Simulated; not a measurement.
# H_i (bond centre, by Br) in LiBr (Fm-3m), charge +1, part 2 of 2

One charge state (+1) of a hydrogen interstitial in LiBr (Fm-3m), run in a cell of 128 host atoms with 1 H put in.

Plane-wave PAW DFT, PBE; relaxation and single points of a defect supercell at fixed charge in a uniform background.

So far. Step 2 (Relaxing the atoms, PBE): Among the atoms that came to bonding distance: Br54–H129 1.72 Å (from 3.08).

## (3) Levels and charges at this geometry

Level of this step: plane-wave PAW DFT, PBE; single point of a charged defect supercell on the structure relaxed with PBE.

This run also reports how far each state near the gap is spread.

Contents of qp1.point/input.yaml:

```yaml
crystal:
  checkpoint: "../qp1.relax_smeared.run"
  host: checkpoint
total_charge: 1
basis:
  ecutwfc: 420
  xc_grid: 2
hamiltonian:
  xc: pbe
kpoints:
  mp_grid: { grid: [1, 1, 1] }
scf:
  occupations: { method: fermi_dirac, width: 0.01 }
  max_iter: 60
output:
  forces: true
  eigenvalues: true
  charged_corrections:
    epsilon: 3.56
    static_epsilon: 12.63
    defect_position: [0.3125, 0.4375, 0.6875]
  eigenstates: { localisation: true }
  populations: true
  band_densities: [{ bands: [v1, v1] }, { bands: [c1, c1] }]
  write_density: true
  write_potential: true
  volumetric_format: npy
  elf: true
checkpoint:
  read: "../qp1.relax_smeared.run"
  write: "../qp1.point.run"
  compress: false
  write_wavefunctions: false
  write_every: 100000
```

The run is started by

```console
$ dft run input.yaml --threads 4 --pin off --max-ram 7536MiB --backend cpu --events-out ev --progress --plain --runs-dir out
```

Numbers of over 12 decimals in the logs are rounded to 6 here.

The log of the run:

```text
[...]
crystal.checkpoint: the structure is that of <dir>, a `relax` run, at its step 12: its result, under pbe at a charge of 1 e; 129 atoms read, 0 with a starting moment; crystal.structure_sha256 for this input is
[...]
Crystal: 129 atoms, lattice volume = 2674.915 Å³
Basis set: ecut = 420 eV, 52201 PW (Γ), exchange–correlation on 216×216×216 points (8 copies of the dense FFT grid, shifted against one another)
Bands: 449, of which v1, the nominal top of the filled ones, is band 320 counted from 1 (319 counted from 0)
Symmetry: 1 space group operations
[...]
k-points: 1
[...]
SCF iter   1: F=—  HF=-191439.208035 eV  |F-HF|=—  |Δ(HF+E_count)|=         —  Δρ=1.27e-6  dr2=6.31e-8  ethr=3.12e-11  ⟨swp⟩=4.0  Hψ=1058  notcnv=0
[...]
SCF iter   2: F=-191439.208035 eV  HF=-191439.208035 eV  |F-HF|=1.21e-8  |Δ(HF+E_count)|=   1.16e-8  Δρ=6.79e-7  dr2=1.42e-8  ethr=9.86e-12  ⟨swp⟩=8.0  Hψ=2243  notcnv=0
SCF 1 converged in 2 iterations: F = -191439.208035 eV  dr2 = 1.42e-8
[...]
SCF converged after 2 iterations
Free energy (F): -191439.208035 eV
[...]
Internal energy: -191439.208035 eV  (E = F + TS)
E sigma→0 (E₀):  -191439.208035 eV
Fermi energy:    4.331269 eV
[...]
--- Forces (eV/Å), atoms counted from 1 ---
  atom   1  Li    -0.00087037     0.00034650    -0.00091925
  atom   2  Br     0.00069885    -0.00040969     0.00021630
  [... 13 atoms left out ...]
  atom  16  Br    -0.00134563    -0.00048961     0.00221553
  [... 5 atoms left out ...]
  atom  22  Br     0.00071074    -0.00021614    -0.00056898
  [... 23 atoms left out ...]
  atom  46  Br    -0.00450931     0.00347454    -0.00429674
  atom  47  Li     0.00029360    -0.00011471    -0.00036324
  atom  48  Br    -0.00044049    -0.00143279     0.00041541
  [... 4 atoms left out ...]
  atom  53  Li     0.00004527     0.00025263    -0.00006123
  atom  54  Br    -0.00056037     0.00186320     0.00010383
  atom  55  Li     0.00057579     0.00041622    -0.00136299
  [... 23 atoms left out ...]
  atom  79  Li     0.00063331    -0.00068331     0.00028498
  [... 49 atoms left out ...]
  atom 129  H      0.00618018    -0.00301592    -0.00147799
  max |Σ_I F_I| component: 5.57e-5 eV/Å
--- Charged-cell corrections in eV (Makov–Payne, q = +1.000 e, ε = 3.560 of the electrons, 12.630 with the ions) ---
[...]
E_corr1          = +0.420799  (monopole, q²α_M/2εL)
  F Makov-Payne    = n/a  (the rows are of the electrons' constant alone; dft place-levels tells what screens the charge)
[...]
--- Band table (eV) ---
[...]
--- Löwdin populations: 129 sites ---
  site symbol       q [e]
     0     Li      2.3751
     1     Br      7.5578
  [... 13 atoms left out ...]
    15     Br      7.5541
  [... 5 atoms left out ...]
    21     Br      7.5611
  [... 23 atoms left out ...]
    45     Br      7.2715
    46     Li      2.3728
    47     Br      7.5612
  [... 4 atoms left out ...]
    52     Li      2.3779
    53     Br      7.2721
    54     Li      2.3712
  [... 23 atoms left out ...]
    78     Li      2.3778
  [... 49 atoms left out ...]
   128      H      0.9041
  spilling = 0.006340 (of n_electrons = 640.000000)
--- Band densities, each state counted as filled ---
  window                                       electrons  max residual (eV)  cut levels
  bands: [v1, v1]                               2.000000             1.9e-9           0
  bands: [c1, c1]                               2.000000             4.0e-5           0
```

The job ended after 27 s (4 threads of Intel Xeon Platinum 8259CL at 2.50GHz (Skylake/Cascade Lake), shared host; peak memory 3.5 GiB; 98 s of CPU time).

States next to the filling edge at the first k-point, on the run's own zero (eigenstates.tsv). The participation number counts the atoms that a state is spread over, of 129; bands count from 0.

```
spin  band  energy (eV)  occupation  participation  largest share on  share
both   314        1.912        2.00           33.7              Br20   0.06
both   315        1.913        2.00           38.4              Br58   0.05
both   316        1.917        2.00           39.4              Br12   0.05
both   317        2.012        2.00           71.3              Br26   0.02
both   318        2.024        2.00           73.0              Br26   0.02
both   319        2.025        2.00           71.2             Br114   0.02
both   320        6.630        0.00           11.1              H129   0.18
both   321        7.062        0.00           75.2              H129   0.06
both   322        7.638        0.00          119.3              Li79   0.01
both   323        7.663        0.00          119.1              Li37   0.01
both   324        7.664        0.00          118.5              Li39   0.01
```

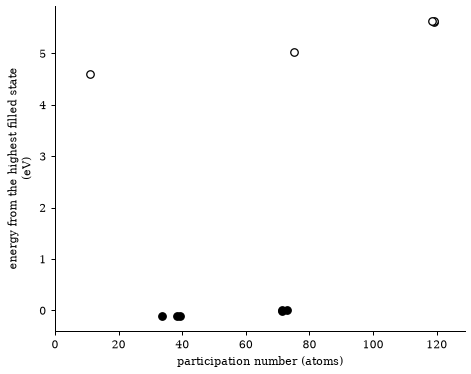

States next to the filling edge at the first k-point: energy against spread. Filled marks are occupied, open marks empty.

Under PBE at the zone centre alone, the highest filled state is spread over 71 of 129 atoms, and the lowest empty one, 4.60 eV above it, is spread over 11 of 129 atoms.

Valence electrons by atom (Löwdin), nearest atoms first, with the excess over far atoms of the same element, which can also hold differences between inequivalent host sites (the log counts sites from 0):

```
atom  distance from the centre (Å)  electrons  excess
Br46                          1.22      7.272  -0.285
H129                          1.37      0.904       -
Li55                          1.72      2.371  -0.003
Br54                          2.85      7.272  -0.285
Br22                          3.08      7.561   0.004
Br48                          3.08      7.561   0.004
Br16                          3.15      7.554  -0.003
Li53                          3.19      2.378   0.004
```

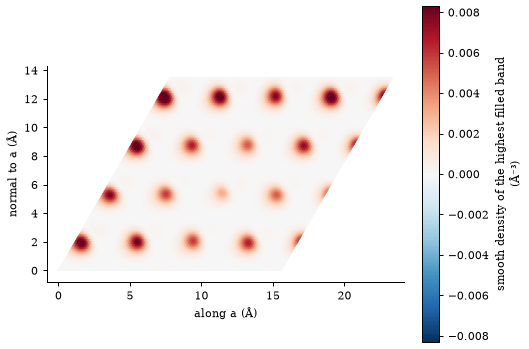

Smooth density of the highest filled band in the ac plane at fractional y = 0.438, through the centre.

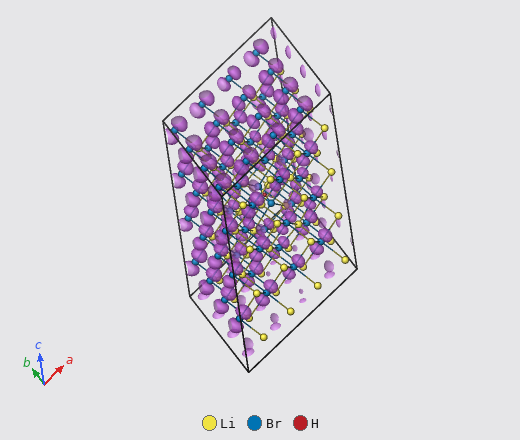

Surface of smooth density of the highest filled band = 0.0042 Å⁻³, which holds about 50 % of the integral of its size. H lies hidden behind other atoms in this view.

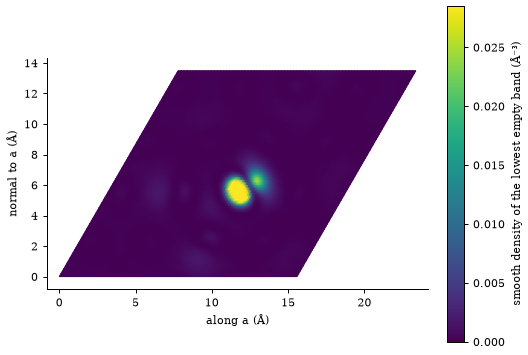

Smooth density of the lowest empty band in the ac plane at fractional y = 0.438, through the centre.

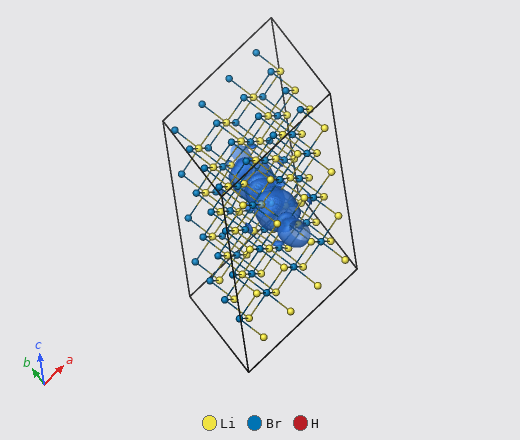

Surface of smooth density of the lowest empty band = 0.0035 Å⁻³, which holds about 70 % of the integral of its size. H lies hidden behind other atoms in this view.

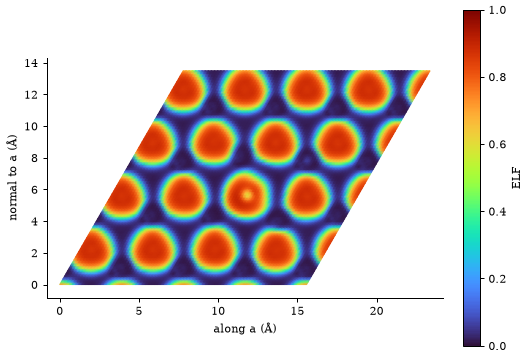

ELF in the ac plane at fractional y = 0.438, through the centre. It is the smooth field of the valence electrons, not physical close to the nuclei.

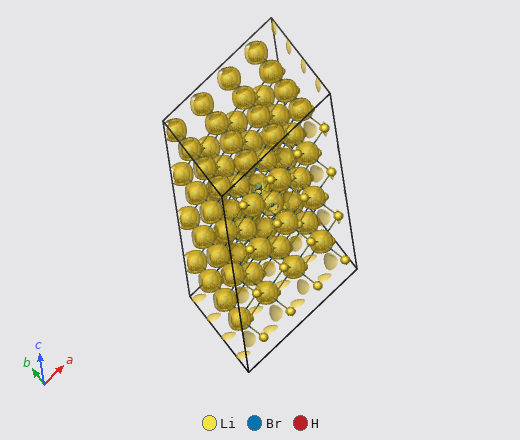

Surface of ELF = 0.85. H lies hidden behind other atoms in this view.

From the caveats of place-levels on the PBE run of this state at the zone centre alone, each cut to its opening words:

- charge +1: it parts from the run at its places by a charge that spreads by about 3.8 Å along one vector (2.2 Å or more is wide), by its potential at epsilon 3.56, taken [...]
- charge +1: its only k-point is the zone centre, where a defect's energies can be off by tenths of an eV or more
- charge +1: its displacements don't fall off away from the defect: farther atoms stand 0.014 Å off the host's places

## (4) Outcome

```json
{"charge": "+1", "total moment": "none, the run has no spin polarisation", "energy gained in the first finished relaxation of this state as set up": "2.67 eV, from the start as set up", "largest displacement from the places given at the start": "1.37 Å", "neighbours of H129": "Br 1.71, Br 1.72, Li 2.38, Li 2.39, Br 3.38, Br 3.38, Br 3.38, Br 3.38 Å", "highest filled state at the first k-point": "spread over 71 of 129 atoms", "lowest empty state at the first k-point": "4.60 eV above it, spread over 11 of 129 atoms"}
```

What this shows: At charge +1 the cell relaxes by 2.67 eV from its start (a figure that depends in part on that start) in its first finished relaxation; after the last one (PBE) atoms stand up to 1.37 Å from the places given at the start; at the first k-point the highest filled state is spread over 71 of 129 atoms and the lowest empty one lies 4.60 eV above it. place-levels (PBE) holds charge +1 at 0 μB. The energy fell by 2.671 eV from the randomly displaced start; against the sites as typed, H129 ends farthest off, by 1.37 Å. H129 ends 1.37 Å from where it was put, so the defect's name tells the start alone. Against a neutral run at the same places, place-levels reads the difference in charge as wide (3.85 Å where it is widest against the cell, wide from 2.20 Å); the carrier so read can be that of either run. Keep in mind: PBE makes the gap too small and tends to spread out bound carriers.

[Logs are printed without paths, hosts, clocks, repeated set-up lines and the standing remarks that a program may print on its own settings, such as how far it seeks lower states.]

[Hosts, paths, dates, database ids (printed as entryN), source tags and the programs' standing remarks are cut or masked in the printed files.]

[A defect's name tells the site on which it was built; relaxed atoms can leave that site.]

[For some hosts the program warned that the k-mesh of the response run may be too coarse for force constants and the static dielectric constant; such warnings are not shown here.]
